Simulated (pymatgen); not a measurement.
# Powder pattern of YMnO₃

YMnO₃ (space group Pnma, No. 62); a = 5.889 Å, b = 7.496 Å and c = 5.336 Å (computed by DFT). This is a computed pattern, not a measured one: kinematic neutron intensities for neutrons of 2.41 Å from 10° to 85°, with the atoms at rest, nuclear scattering alone. Lines under 2 % of the strongest are left out.

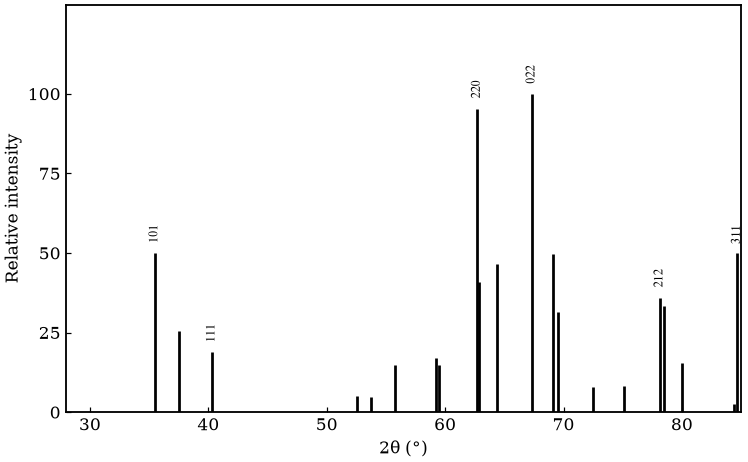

The strongest line is (022) at 2θ = 67.34°, which by Bragg's law belongs to a spacing of 2.174 Å. The next strongest, (220) at 62.72°, reaches 95 % of it. Towards low angles the pattern ends with (101) at 35.48°, from planes 3.954 Å apart.

The nine strongest lines:

| 2θ (°) | d (Å) | hkl | planes | relative intensity |
| --- | --- | --- | --- | --- |
| 35.48 | 3.954 | 101 | 4 | 50 |
| 62.72 | 2.316 | 220 | 4 | 95 |
| 62.83 | 2.312 | 112 | 8 | 41 |
| 64.35 | 2.263 | 031 | 4 | 46 |
| 67.34 | 2.174 | 022 | 4 | 100 |
| 69.12 | 2.124 | 221 | 8 | 50 |
| 78.14 | 1.912 | 212 | 8 | 36 |
| 78.47 | 1.905 | 230 | 4 | 33 |
| 84.67 | 1.789 | 311 | 8 | 50 |

Cost of the run (pymatgen, neutron powder pattern, YMnO3): 1.2 s of wall time on 1 thread of Arm Neoverse V2, shared host.
